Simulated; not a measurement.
# Charge state +1 of V_S-H in ZnS (F-43m)

Wanted: the geometry of V_S-H at charge +1 in ZnS (F-43m), and the states that it brings. We take a cell of 54 host atoms with 1 S taken out and 1 H put in.

Main program and level: unnamed code; plane-wave PAW DFT, r2SCAN; relaxation and single points of a defect supercell at fixed charge in a uniform background.

### 1. The starting structure

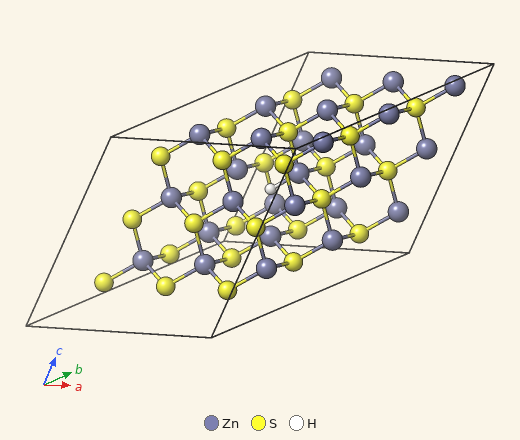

The cell as given, from a free direction (zinc blue, sulfur yellow, hydrogen white).

The cell holds 54 atoms: 27 Zn, 26 S and 1 H. Cell: a = 11.435 Å, b = 11.435 Å, c = 11.435 Å, α = 60.0°, β = 60.0°, γ = 60.0°. It derives from ZnS (space group F-43m). Nearest the centre at fractional (0.250, 0.583, 0.583): H54 at 0.63 Å, Zn34 at 2.33 Å, Zn16 at 2.33 Å, Zn32 at 2.33 Å, Zn28 at 2.33 Å, S15 at 3.81 Å, S11 at 3.81 Å, S51 at 3.81 Å. The cell carries charge +1.

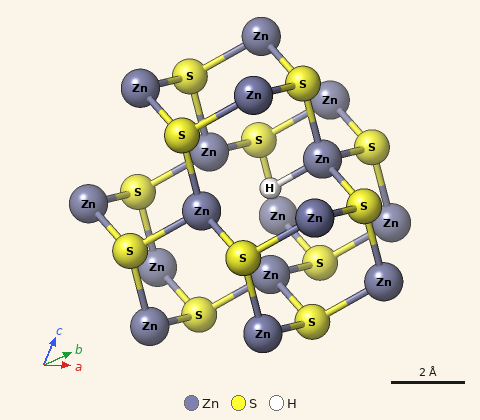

The atoms within 5 Å of the centre.

As a file:

```xyz
54
Lattice="0.0000 8.0855 8.0855 8.0855 0.0000 8.0855 8.0855 8.0855 0.0000" Properties=species:S:1:pos:R:3 pbc="T T T"
Zn    0.0000    0.0000    0.0000
S     4.0427    4.0427    4.0427
Zn    2.6952    2.6952    0.0000
S     6.7379    6.7379    4.0427
Zn    5.3903    5.3903    0.0000
S     9.4331    9.4331    4.0427
Zn    2.6952    0.0000    2.6952
S     6.7379    4.0427    6.7379
Zn    5.3903    2.6952    2.6952
Zn    8.0855    5.3903    2.6952
S    12.1282    9.4331    6.7379
Zn    5.3903    0.0000    5.3903
S     9.4331    4.0427    9.4331
Zn    8.0855    2.6952    5.3903
S    12.1282    6.7379    9.4331
Zn   10.7806    5.3903    5.3903
S    14.8234    9.4331    9.4331
Zn    0.0000    2.6952    2.6952
S     4.0427    6.7379    6.7379
Zn    2.6952    5.3903    2.6952
S     6.7379    9.4331    6.7379
Zn    5.3903    8.0855    2.6952
S     9.4331   12.1282    6.7379
Zn    2.6952    2.6952    5.3903
S     6.7379    6.7379    9.4331
Zn    5.3903    5.3903    5.3903
S     9.4331    9.4331    9.4331
Zn    8.0855    8.0855    5.3903
S    12.1282   12.1282    9.4331
Zn    5.3903    2.6952    8.0855
S     9.4331    6.7379   12.1282
Zn    8.0855    5.3903    8.0855
S    12.1282    9.4331   12.1282
Zn   10.7806    8.0855    8.0855
S    14.8234   12.1282   12.1282
Zn    0.0000    5.3903    5.3903
S     4.0427    9.4331    9.4331
Zn    2.6952    8.0855    5.3903
S     6.7379   12.1282    9.4331
Zn    5.3903   10.7806    5.3903
S     9.4331   14.8234    9.4331
Zn    2.6952    5.3903    8.0855
S     6.7379    9.4331   12.1282
Zn    5.3903    8.0855    8.0855
S     9.4331   12.1282   12.1282
Zn    8.0855   10.7806    8.0855
S    12.1282   14.8234   12.1282
Zn    5.3903    5.3903   10.7806
S     9.4331    9.4331   14.8234
Zn    8.0855    8.0855   10.7806
S    12.1282   12.1282   14.8234
Zn   10.7806   10.7806   10.7806
S    14.8234   14.8234   14.8234
H     9.7986    7.1034    7.1034
```

Screening for the image-charge correction: ε∞ = 6.09, ε0 = 9.21, computed on the host (DFPT, PBEsol, on the r2SCAN cell), and a cell off the functional's own equilibrium shifts the ionic part.

The cell's shortest repeat is 11.4 Å.

### 2. Relaxation, r2SCAN

Each atom starts 0.05 Å or so off its site in a random direction: a symmetric start keeps its symmetry, and would miss off-centre moves and Jahn–Teller distortions. Forces are taken at one point at (¼, ¼, ¼). The cell holds 1 electron fewer than the neutral one, with a uniform background that keeps it neutral on the whole.

Input file qp1.relax/input.yaml:

```yaml
crystal:
  lattice:
    - [0.0, 2.69516123, 2.69516123]
    - [2.69516123, 0.0, 2.69516123]
    - [2.69516123, 2.69516123, 0.0]
  atoms:
    - { symbol: Zn, position: [0.0, 0.0, 0.0] }
    - { symbol: S, position: [0.75, 0.75, 0.75] }
  supercell: [3, 3, 3]
  defects:
    - { vacancy: 9 }
    - { interstitial: { symbol: H, position: [0.272605, 0.605938, 0.605938] } }
total_charge: 1
basis:
  ecutwfc: 500
  xc_grid: 2
hamiltonian:
  xc: r2scan
  pseudopotentials: { kind: paw, paw: { folder: soft_1 } }
kpoints:
  mp_grid: { grid: [1, 1, 1], shift: [0.25, 0.25, 0.25] }
scf:
  occupations: { method: fixed }
  max_iter: 100
output:
  forces: true
  charged_corrections:
    epsilon: 6.09
    static_epsilon: 9.21
    defect_position: [0.25, 0.583333, 0.583333]
relax:
  f_tol: 0.02
  max_steps: 80
  random_displacement: { amplitude: 0.05, seed: 9910 }
checkpoint:
  write: "../qp1.relax.run"
  compress: false
  write_wavefunctions: true
  write_every: 100000
```

Started as:

```sh
> dft run input.yaml --threads 4 --pin off --max-ram 15073MiB --backend cpu --events-out ev --progress --plain --runs-dir out
```

Numbers of over 12 decimals in the logs are rounded to 6 here.

The program printed:

```text
[... repeated set-up lines and file paths are left out, and long positions are rounded to six places ...]
Engine: dft, aarch64-unknown-linux-gnu
Pseudopotentials: kind: paw
Pseudopotential: Zn, paw, valence charge 12, recommended cutoff 500 eV (meta_gga), soft_1/Zn.paw
Pseudopotential: S, paw, valence charge 6, recommended cutoff 500 eV (meta_gga), soft_1/S.paw
Pseudopotential: H, paw, valence charge 1, recommended cutoff 500 eV (meta_gga), soft_1/H.paw
Functional definition: r2SCAN
  parameter k0 = 0.174
  parameter k1 = 0.065
  parameter a1 = 4.9479
  exchange = r2scan_x(k0 = k0, k1 = k1, a1 = a1)
  correlation = r2scan_c
Crystal: 54 atoms, lattice volume = 1057.178 Å³
Basis set: ecut = 500 eV, 26813 PW (Γ), exchange–correlation on 180×180×180 points (8 copies of the dense FFT grid, shifted against one another)
Bands: 294, of which v1, the nominal top of the filled ones, is band 240 counted from 1 (239 counted from 0)
Symmetry: 1 space group operations
k-points: 1
Non-local potential: Zn, projectors of the file, l = 0: 2, l = 1: 2, l = 2: 3, l = 3: 1
Non-local potential: S, projectors of the file, l = 0: 2, l = 1: 2, l = 2: 1
Non-local potential: H, projectors of the file, l = 0: 2, l = 1: 1
PAW form: soft (Blöchl's): semilocal exchange-correlation on the pseudo side does not see the compensation charge
PAW frozen core: Zn, regenerated for the run's functional (the file was generated under x = pbe(κ = 0.804, μ = 0.219515), c = pbe(β = 0.066725))
PAW frozen core: S, regenerated for the run's functional (the file was generated under x = pbe(κ = 0.804, μ = 0.219515), c = pbe(β = 0.066725))
PAW one-centre angular grid: Zn, 590 points (default); XC on 160 Gauss nodes
PAW one-centre angular grid: S, 302 points (default); XC on 160 Gauss nodes
PAW one-centre angular grid: H, 302 points (default); XC on 160 Gauss nodes
Initial density: superposition of atomic densities (chi_scale 0.1, normalization cell, long waves kept (reshape's long-wave potential 0.16 eV rms))
Initial wavefunctions: pseudopotential atomic-orbital guess
Functional: x = r2scan, c = r2scan; τ floored in thin density (d = 2e-4 eV/Å³)
SCF iter   1: F=—  HF=-113416.711166 eV  |F-HF|=—  |Δ(HF+E_count)|=         —  Δρ=6.13e-2  dr2=2.18e1  dr2_τ=3.94e-1  ethr=3.10e-3  ⟨swp⟩=5.0  Hψ=1069  notcnv=0  defer=50
preconditioner: auto → Resta (q_TF=auto, 2.392 Å⁻¹)  ε∞=5.4  [insulator: Δε(μ)=2.380 eV  Ē_g=11.978 eV  n_scr=258 (ndim 8)  ℏωp=25.0 eV  f_vac=0.001  ε∞_Penn≈5.4]
SCF iter   2: F=—  HF=-113413.323037 eV  |F-HF|=—  |Δ(HF+E_count)|=    3.39e0  Δρ=1.89e-2  dr2=3.29e0  dr2_τ=5.36e-2  ethr=3.10e-3  ⟨swp⟩=2.0  Hψ=538  notcnv=0  defer=50
SCF iter   3: F=—  HF=-113413.300615 eV  |F-HF|=—  |Δ(HF+E_count)|=   2.24e-2  Δρ=1.35e-2  dr2=1.42e0  dr2_τ=1.23e-2  ethr=6.86e-4  ⟨swp⟩=2.0  Hψ=538  notcnv=0  defer=50
SCF iter   4: F=—  HF=-113413.298061 eV  |F-HF|=—  |Δ(HF+E_count)|=   2.55e-3  Δρ=4.25e-3  dr2=1.18e-1  dr2_τ=1.39e-3  ethr=2.97e-4  ⟨swp⟩=2.0  Hψ=461  notcnv=0  defer=52
SCF iter   5: F=—  HF=-113413.328449 eV  |F-HF|=—  |Δ(HF+E_count)|=   3.04e-2  Δρ=1.49e-3  dr2=1.20e-2  dr2_τ=3.32e-4  ethr=2.47e-5  ⟨swp⟩=3.0  Hψ=537  notcnv=0  defer=52
SCF iter   6: F=—  HF=-113413.326900 eV  |F-HF|=—  |Δ(HF+E_count)|=   1.55e-3  Δρ=6.90e-4  dr2=2.70e-3  dr2_τ=3.57e-5  ethr=2.51e-6  ⟨swp⟩=2.0  Hψ=460  notcnv=0  defer=52
SCF iter   7: F=—  HF=-113413.328016 eV  |F-HF|=—  |Δ(HF+E_count)|=   1.12e-3  Δρ=2.10e-4  dr2=3.94e-4  dr2_τ=6.85e-6  ethr=5.62e-7  ⟨swp⟩=2.0  Hψ=460  notcnv=0  defer=52
SCF iter   8: F=—  HF=-113413.328165 eV  |F-HF|=—  |Δ(HF+E_count)|=   1.49e-4  Δρ=5.17e-5  dr2=1.62e-5  dr2_τ=3.43e-7  ethr=8.22e-8  ⟨swp⟩=2.0  Hψ=440  notcnv=0  defer=52
SCF iter   9: F=—  HF=-113413.328181 eV  |F-HF|=—  |Δ(HF+E_count)|=   1.63e-5  Δρ=4.36e-5  dr2=9.91e-6  dr2_τ=9.59e-8  ethr=2.08e-9  ⟨swp⟩=5.0  Hψ=1169  notcnv=0
SCF iter  10: F=-113413.328176 eV  HF=-113413.328176 eV  |F-HF|=5.77e-8  |Δ(HF+E_count)|=   5.00e-6  Δρ=6.60e-6  dr2=3.93e-7  dr2_τ=1.65e-8  ethr=2.06e-9  ⟨swp⟩=5.0  Hψ=1065  notcnv=0
SCF 1 converged in 10 iterations: F = -113413.328176 eV  dr2 = 3.93e-7
  greatest PAW one-centre occupation: 0.984 electrons in one spin orbital (limit 2), on the Zn atom at site 27 (counted from 0), in its partial waves of l = 2
relax step   1: F+E_penalty+E_count = -113413.32817643 eV  Δ(F+E_penalty+E_count) = +0.000e0 eV  max|allowed force component| = 9.981e-1 eV/Å  Δτ_max = 0.0000 Å  (10 SCF iters, dr2 threshold 1.00e-5 eV, accepted)
[... the SCF cycles and remarks between the steps are left out from here to the last step ...]
relax step   2: F+E_penalty+E_count = -113414.08426855 eV  Δ(F+E_penalty+E_count) = -7.561e-1 eV  max|allowed force component| = 5.372e-1 eV/Å  Δτ_max = 0.1962 Å  (6 SCF iters, dr2 threshold 6.23e-5 eV, accepted)
relax step   3: F+E_penalty+E_count = -113414.39166975 eV  Δ(F+E_penalty+E_count) = -3.074e-1 eV  max|allowed force component| = 3.043e-1 eV/Å  Δτ_max = 0.2000 Å  (7 SCF iters, dr2 threshold 1.80e-5 eV, accepted)
relax step   4: F+E_penalty+E_count = -113414.41288743 eV  Δ(F+E_penalty+E_count) = -2.122e-2 eV  max|allowed force component| = 1.269e-1 eV/Å  Δτ_max = 0.0808 Å  (5 SCF iters, dr2 threshold 2.68e-5 eV, accepted)
relax step   5: F+E_penalty+E_count = -113414.41941407 eV  Δ(F+E_penalty+E_count) = -6.527e-3 eV  max|allowed force component| = 7.259e-2 eV/Å  Δτ_max = 0.0266 Å  (6 SCF iters, dr2 threshold 2.80e-6 eV, accepted)
relax step   6: F+E_penalty+E_count = -113414.42071551 eV  Δ(F+E_penalty+E_count) = -1.301e-3 eV  max|allowed force component| = 1.365e-2 eV/Å  Δτ_max = 0.0128 Å  (6 SCF iters, dr2 threshold 9.16e-7 eV, accepted)
iter 1 solved again at ethr=2.08e-11 eV; its pass at ethr=3.10e-3 eV (dr2=9.96e-8 eV) is discarded
SCF iter   1: F=—  HF=-113414.420716 eV  |F-HF|=—  |Δ(HF+E_count)|=         —  Δρ=2.95e-6  dr2=9.98e-8  dr2_τ=2.97e-9  ethr=2.08e-11  ⟨swp⟩=1.0  Hψ=740  notcnv=0  defer=49
SCF iter   2: F=-113414.420716 eV  HF=-113414.420716 eV  |F-HF|=4.85e-9  |Δ(HF+E_count)|=   8.75e-9  Δρ=1.65e-6  dr2=3.57e-8  dr2_τ=4.79e-10  ethr=2.08e-11  ⟨swp⟩=5.0  Hψ=993  notcnv=0
SCF 7 converged in 2 iterations: F = -113414.420716 eV  dr2 = 3.57e-8
relax step   7: F+E_penalty+E_count = -113414.42071554 eV  Δ(F+E_penalty+E_count) = -2.643e-8 eV  max|allowed force component| = 1.365e-2 eV/Å  Δτ_max = 0.0000 Å  (2 SCF iters, accepted)
NSCF: frozen V_eff on 1 k-points
the band table was solved once a step of the walk had ended and its energy, with any forces and stress, was formed, with the checks that follow a solve (1314 applications of the Hamiltonian). They found nothing against the state; [...]
iter 1 solved again at ethr=7.42e-12 eV; its pass at ethr=3.10e-3 eV (dr2=3.56e-8 eV) is discarded
SCF iter   1: F=—  HF=-113414.420716 eV  |F-HF|=—  |Δ(HF+E_count)|=         —  Δρ=1.65e-6  dr2=3.57e-8  dr2_τ=4.79e-10  ethr=7.42e-12  ⟨swp⟩=1.0  Hψ=819  notcnv=0
SCF iter   2: F=-113414.420716 eV  HF=-113414.420716 eV  |F-HF|=2.91e-9  |Δ(HF+E_count)|=   6.05e-9  Δρ=9.99e-7  dr2=1.77e-8  dr2_τ=1.63e-10  ethr=7.42e-12  ⟨swp⟩=3.0  Hψ=754  notcnv=0
SCF 8 converged in 2 iterations: F = -113414.420716 eV  dr2 = 1.77e-8
NSCF: frozen V_eff on 1 k-points
the band table was solved once a step of the walk had ended and its energy, with any forces and stress, was formed, with the checks that follow a solve (904 applications of the Hamiltonian). They found nothing against the state; [...]
SCF converged after 2 iterations
Free energy (F): -113414.420716 eV
Harris-Foulkes:  -113414.420716 eV  (|F-HF|=2.91e-9)
Internal energy: -113414.420716 eV  (E = F + TS)
E sigma→0 (E₀):  -113414.420716 eV
Fermi energy:    5.335386 eV
--- Per-component energies (eV) ---
  E_band       = -122.585347
  E_kinetic    = 6699.711892
  E_local      = -61774.532398  (includes V_loc(G=0)·N_el)
  E_nonlocal   = 23203.169425
  E_hartree    = 23656.084041
  E_xc         = -4070.899433
  E_vxc        = -3701.117461  (∫ρ·V_xc dr)
  E_paw        = -67782.624911  (= ΣΔE_a)
  E_vpaw       = -12041.560381  (= ΣTr[D̂ρ^β])
  E_aug_tail   = 0.001826  (compensation charges beyond the density's cutoff)
  E_vtau       = 179.570449  (kinetic-family band-sum trace: ∫τ·v_τ [+ j·A + Jᵃ·Aᵃ] dr)
  E_ewald      = -33337.546566
  E_core_change = -7.784590  (= ΣΔE_core)
  E_smearing   = -0.000000  (= −TS)
  E_closure    = 0.000000  (closes the sum)
  E_deformation_potential = 11.725829  (in the stress; not in F)
  Σ components = -113414.420716   (vs F -113414.420716, Δ=0.00e0)
--- Forces (eV/Å), atoms counted from 1 ---
  atom   1  Zn     0.00081786     0.00009534    -0.00045643
  atom   2  S     -0.00524167    -0.00039818     0.00103780
  [... 8 atoms left out ...]
  atom  11  S     -0.00161136    -0.00110836     0.00015966
  [... 3 atoms left out ...]
  atom  15  S     -0.00262167    -0.00089176    -0.00021216
  atom  16  Zn     0.00084128    -0.00324363    -0.00123045
  [... 10 atoms left out ...]
  atom  27  S     -0.00139322     0.00168492    -0.00131507
  atom  28  Zn    -0.00414466     0.00122140     0.00066359
  [... 3 atoms left out ...]
  atom  32  Zn    -0.00127187    -0.00171315    -0.00064023
  [... 1 atom left out ...]
  atom  34  Zn     0.01366999     0.01285139     0.01233813
  [... 12 atoms left out ...]
  atom  47  S      0.00172768    -0.00142433    -0.00221213
  [... 3 atoms left out ...]
  atom  51  S     -0.00389162    -0.00095646     0.00154229
  [... 2 atoms left out ...]
  atom  54  H     -0.00885411    -0.00981435    -0.00965651
  max |Σ_I F_I| component: 1.70e-3 eV/Å
--- Charged-cell corrections in eV (Makov–Payne, q = +1.000 e, ε = 9.210) ---
  F (periodic)     = -113414.420716  (uncorrected; the corrections below are reported, never added to it)
  E_corr1          = +0.221642  (monopole, q²α_M/2εL)
  F Makov-Payne    = -113414.199073  (F + E_corr1; no measured alignment; for a localised charge, not one spread in a band: unchecked)
  no potential alignment in this run, which stands beside a crystal: run the host's input off dft write-host-input, and read the two finished runs by dft place-levels (neither reads a slab, a wire or a sheet, whose cell leaves a vacuum)
--- Band table (eV) ---
  k-point 0: bands = ["-8.2320", "-7.8515", "-7.7138", "-7.7124", [... 286 left out ...] "12.5466", "12.7760", "12.7787", "12.8025"]
--- Relaxed structure (7 steps of the walk, 7 accepted, 0 SCFs on fresh bases) ---
  F+E_penalty+E_count = -113414.42071554 eV   max|allowed force component| = 1.365e-2 eV/Å
  atoms:
    - { symbol: Zn, position: [0.000742, -0.000234, 0.000399] }
    - { symbol: S, position: [0.251055, 0.250912, 0.251269] }
    [... 8 atoms left out ...]
    - { symbol: S, position: [0.251778, 0.584579, 0.911256] }
    [... 3 atoms left out ...]
    - { symbol: S, position: [0.251656, 0.911059, 0.585018] }
    - { symbol: Zn, position: [-0.035093, 0.679678, 0.680263] }
    [... 10 atoms left out ...]
    - { symbol: S, position: [0.578233, 0.584515, 0.585005] }
    - { symbol: Zn, position: [0.346821, 0.297740, 0.680260] }
    [... 3 atoms left out ...]
    - { symbol: Zn, position: [0.346480, 0.679326, 0.299778] }
    [... 1 atom left out ...]
    - { symbol: Zn, position: [0.323962, 0.656749, 0.656755] }
    [... 12 atoms left out ...]
    - { symbol: S, position: [0.918708, 0.582685, 0.920082] }
    [... 3 atoms left out ...]
    - { symbol: S, position: [0.918663, 0.919516, 0.583338] }
    [... 2 atoms left out ...]
    - { symbol: H, position: [0.265522, 0.598183, 0.596577] }
```

Elapsed: 2.8 min, on 4 threads of Arm Neoverse V2, shared host; peak memory 2.8 GiB; 11 min of CPU time.

Step by step:

```
step  energy less that of the first step (eV)  largest force component (eV/Å)
   1                                   0.0000                          0.9981
   2                                  -0.7561                          0.5372
   3                                  -1.0635                          0.3043
   4                                  -1.0847                          0.1269
   5                                  -1.0912                          0.0726
   6                                  -1.0925                          0.0136
   7                                  -1.0925                          0.0137
```

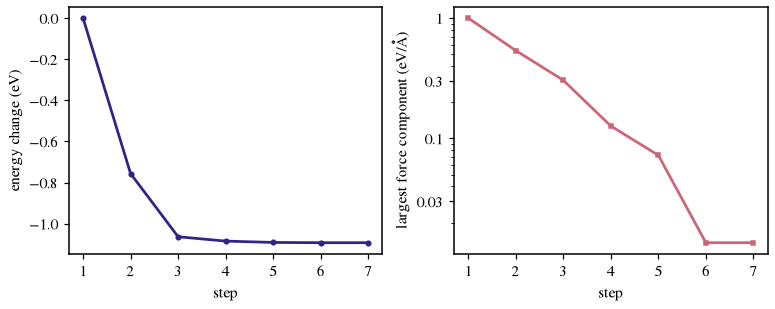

Energy and largest force along the relaxation.

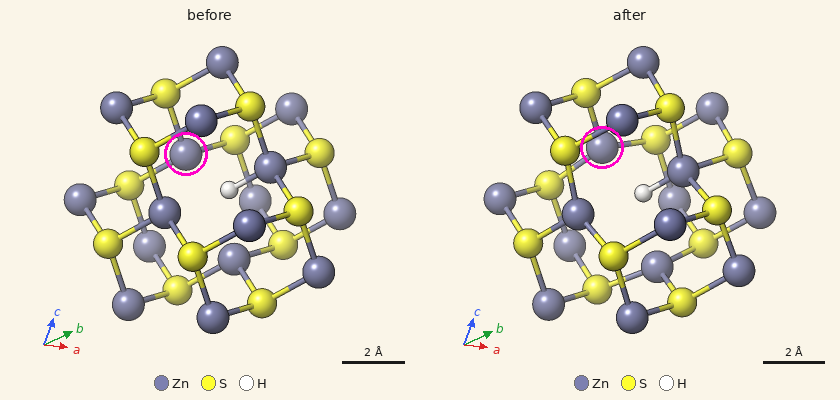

Before and after: the atoms that start within 5 Å of the centre. Zn16, which moves most, is ringed if it is among them.

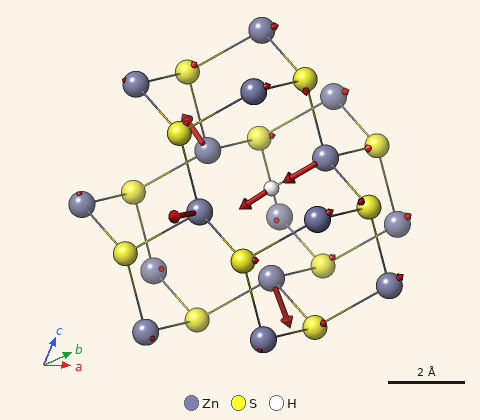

Displacements in the relaxation from the typed sites near the centre, exaggerated, the mean shift taken out; the longest in the cell stands for 0.33 Å.

The atoms that moved most (Å, from the sites as typed, ahead of the random displacement, the mean shift of all atoms taken out):

```
atom      dx      dy      dz  length
Zn16   0.214  -0.179  -0.179   0.332
Zn28  -0.179   0.214  -0.179   0.331
Zn32  -0.170  -0.170   0.208   0.318
Zn34  -0.161  -0.161  -0.157   0.277
 H54  -0.139  -0.138  -0.121   0.230
 S11  -0.035  -0.035   0.024   0.054
Zn46   0.037   0.023   0.032   0.054
Zn20   0.032   0.036   0.024   0.054
```

The largest force component ends at 0.0137 eV/Å, within the tolerance of 0.02 eV/Å. The energy fell by 1.09 eV, counted from the randomly displaced start.

The atoms nearest to the centre after the run:

```
atom  distance (Å)
 H54         0.407
Zn34         2.061
Zn32         2.648
Zn16         2.662
Zn28         2.667
 S15         3.767
 S11         3.767
 S27         3.770
  S8         3.798
 S45         3.801
  S4         3.804
 S13         3.815
 S51         3.817
 S25         3.817
 S47         3.820
 S21         3.822
```

Neighbours of the added atoms: H54: Zn34 1.65, Zn32 2.79, Zn28 2.83 Å.

(Part 1 of 2 ends here.)

[Logs are printed without paths, hosts, clocks, repeated set-up lines and the standing remarks that a program may print on its own settings, such as how far it seeks lower states.]

[Hosts, paths, dates, database ids (printed as entryN), source tags and the programs' standing remarks are cut or masked in the printed files.]

[A defect's name tells the site on which it was built; relaxed atoms can leave that site.]

[For some hosts the program warned that the k-mesh of the response run may be too coarse for force constants and the static dielectric constant; such warnings are not shown here.]
